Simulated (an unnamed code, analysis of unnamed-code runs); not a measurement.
# H_O in SiO2 (P3_121): configuration coordinates (+1/0), part 2 of 2

How strongly does a change of charge at H_O couple to the lattice of SiO2 (P3_121)? We take a cell of 72 host atoms with 1 O taken out and 1 H put in, with the states relaxed beforehand.

unnamed code; plane-wave PAW DFT, r2SCAN; two charge states of a defect supercell on the line between their minima, with what follows for optical transitions and capture.

So far. Step 3 (The two energy curves): On a common scale the upper curve is charge +1 with an electron at the conduction bottom, so its minimum is set 2.48 eV (gap less level) over that of charge 0. Step 4 (Configuration-coordinate diagram): ΔQ = 5.184 amu½ Å, ΔR = 1.291 Å, so the mode's mass is 16.1 amu. Point groups read at 0.1 Å tolerance: 1 (lower state), 1 (upper state).

### 4. Configuration-coordinate diagram (continued)

Move from the lower to the upper state's minimum by atom:

| atom | x (Å) | y (Å) | z (Å) | size |
| --- | --- | --- | --- | --- |
| O31 | 0.326 | -0.258 | -0.295 | 0.510 |
| H18 | 0.342 | -0.299 | -0.051 | 0.457 |
| O6 | -0.219 | 0.292 | -0.026 | 0.366 |
| O7 | -0.188 | 0.188 | 0.205 | 0.336 |
| O17 | 0.200 | -0.158 | -0.150 | 0.296 |
| O43 | -0.236 | 0.014 | 0.139 | 0.274 |
| O5 | -0.206 | 0.057 | 0.147 | 0.259 |
| O32 | 0.188 | -0.090 | -0.117 | 0.239 |
| O42 | -0.204 | 0.078 | -0.059 | 0.226 |
| Si28 | 0.174 | -0.130 | -0.033 | 0.220 |
| O36 | 0.072 | -0.171 | 0.107 | 0.214 |
| Si38 | -0.167 | 0.093 | 0.037 | 0.195 |

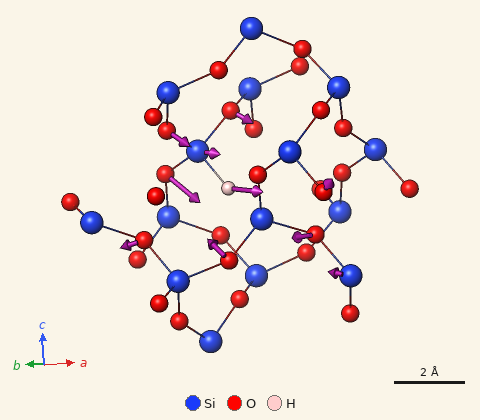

Move from the lower to the upper state's minimum as arrows, the longest 0.510 Å. Atoms within 5 Å of the centre. Bonds to atoms that aren't drawn are left out.

### 5. Vertical changes of charge, corrected

In an optical transition the ions can't follow, so only the electrons screen the change of charge; place-levels corrects the end points with that in mind.

Input file cc1.vertical.yaml:

```yaml
host:
  run: host.point.run
states: [qp1.point.run, q0_M1.point.run]
geometry_from:
  qp1.point.run: qp1.relax_smeared.run
  q0_M1.point.run: q0_M1.relax_smeared.run
  host.point.run: host.relax.run
  cc1.qp1.l1.run: qp1.relax_smeared.run
  cc1.q0_M1.l0.run: q0_M1.relax_smeared.run
chemical_potentials:
  O:
    energy: -565.983079
    dataset: "<sha256 of the dataset>"
  H:
    energy: -15.945667
    dataset: "<sha256 of the dataset>"
epsilon: [2.48, 2.48, 2.52]
static_epsilon: [4.62, 4.62, 4.84]
vertical:
  - { from: cc1.qp1.l1.run, to: cc1.q0_M1.l1.run, alignment: { sites: { defect_position: [0.293448, 0.428007, 0.558907] } } }
  - { from: cc1.q0_M1.l0.run, to: cc1.qp1.l0.run, alignment: { sites: { defect_position: [0.293448, 0.428007, 0.558907] } } }
```

The run is started by

```console
$ dft place-levels cc1.vertical.yaml -- --threads 4 --pin off --max-ram 14131MiB
```

The program printed:

```text
[...]
(+1/0) 4.118 eV above the valence edge, 2.481 eV under the conduction edge
formation energy of charge +1: +3.003 eV with the Fermi level at the valence edge
formation energy of charge 0: +7.121 eV with the Fermi level at the valence edge
vertical +1 to 0: -0.817 eV against the conduction edge, +5.782 eV against the valence edge
  from vertical[0].from (cc1.qp1.l1.run) to vertical[0].to (cc1.q0_M1.l1.run): correction +0.027 eV (with +0.000 eV of the moments' energy among images, +0.003 omitted), at epsilon [2.48, 2.48, 2.52], the first's at [4.62, 4.62, 4.84]; [...]
  one-particle level at charge +1: +4.487 eV over the valence edge, correction -0.755 eV
  of that level: its mesh has one k-point along a cell vector, or a list of points, so that it can be tenths of an eV off: output.eigenstates.nscf_kmesh removes part of the error, and two divisions an axis in kpoints.mp_grid remove most of it
  one-particle level at charge 0: +7.169 eV over the valence edge, correction +0.809 eV
[...]
charge 0: +0.000 eV for its dipole among its images, +0.000 omitted
  of states[0] (qp1.point.run): how wide its charge is, is not read beside other atoms or cores, and a band state would take no correction. [...]
  of states[1] (q0_M1.point.run): its only k-point is the zone centre, where a defect's energies can be off by tenths of an eV or more: see "From the zone centre to a mesh" in the quickstart; [...]
  of vertical[0].from (cc1.qp1.l1.run): its only k-point is the zone centre, where a defect's energies can be off by tenths of an eV or more: see "From the zone centre to a mesh" in the quickstart; [...]
  of vertical[0].to (cc1.q0_M1.l1.run): its only k-point is the zone centre, where a defect's energies can be off by tenths of an eV or more: see "From the zone centre to a mesh" in the quickstart; stability_check_not_made
  of vertical[1].from (cc1.q0_M1.l0.run): its only k-point is the zone centre, where a defect's energies can be off by tenths of an eV or more: see "From the zone centre to a mesh" in the quickstart; [...]
  of vertical[1].to (cc1.qp1.l0.run): its only k-point is the zone centre, where a defect's energies can be off by tenths of an eV or more: see "From the zone centre to a mesh" in the quickstart
```

Wall time 0.37 s (4 threads of Arm Neoverse V1, shared host).

Vertical changes of charge, corrected (eV). The first two columns give the cost with the electron taken from or given to that edge; the vertical level is the first column, with its sign turned where an electron leaves. One-particle levels count from the valence top, with their correction in brackets; a star marks one that the program finds not clear of the host's bands.

| charges | cost, electron at the valence top | cost, electron at the conduction bottom | correction | one-particle level, first charge | second charge |
| --- | --- | --- | --- | --- | --- |
| +1 to 0 | 5.78 | -0.82 | 0.03 | 4.49 (-0.75) | 7.17 (+0.81) * |
| 0 to +1 | -2.25 | 4.35 | 0.71 | 3.73 (+0.06) | 1.04 (-1.49) |

### 6. What came out

```json
{"level (plus 1/0) above the valence top": "4.12 eV", "ΔQ": "5.18 amu½ Å", "relaxation energy of charge plus 1": "1.50 eV", "relaxation energy of charge 0": "1.30 eV", "effective phonon of charge 0": "21 meV", "Huang–Rhys factor of charge 0": "62.3", "vertical level, plus 1 to 0": "5.78 eV above the valence top", "vertical level, 0 to plus 1": "2.25 eV above the valence top"}
```

A change of charge +1/0 moves the atoms by ΔQ = 5.18 amu½ Å and the cell's lattice takes up 1.50 eV (charge +1) and 1.30 eV (charge 0). From the lower to the upper state's minimum the largest moves are 0.37 to 0.51 Å, by 2 O and 1 H atoms, 0.4 to 2.9 Å from the defect's centre. One parabola misses the points of the lower curve by much, through anharmonicity or a point on another state, so phonon energy and S are rough. From the cell's curves alone, an electron falling from the conduction bottom emits at 1.18 eV, and lifting it back takes 3.98 eV. For 0 to +1, the corrected one-particle levels (3.73 and 1.04 eV) miss the vertical level from total energies (2.25 eV) by up to 1.48 eV; r2SCAN's curvature in the occupation and the error of the finite-size corrections both go into that miss. With the corrections the emission is 0.82 eV, not 1.18: the difference comes from what the ions beyond the cell would take up later and the corrections and alignments at the two structures. Ions beyond the cell can't answer the change of charge, so relaxation energies and S on the line, which come from uncorrected cell energies, are too small in ionic hosts, in small cells by a factor that can pass two. The runs told in this session's steps took 7.1 min of wall time together, on 4 threads. What this leaves open: sampling at the zone centre alone can move energies of charged and open-shell states by tenths of an eV or more in cells of this size; r2SCAN makes the gap too small and tends to spread out bound carriers.

[Logs are printed without paths, hosts, clocks, repeated set-up lines and the standing remarks that a program may print on its own settings, such as how far it seeks lower states.]

[Hosts, paths, dates, database ids (printed as entryN), source tags and the programs' standing remarks are cut or masked in the printed files.]

[For some hosts the program warned that the k-mesh of the response run may be too coarse for force constants and the static dielectric constant; such warnings are not shown here.]
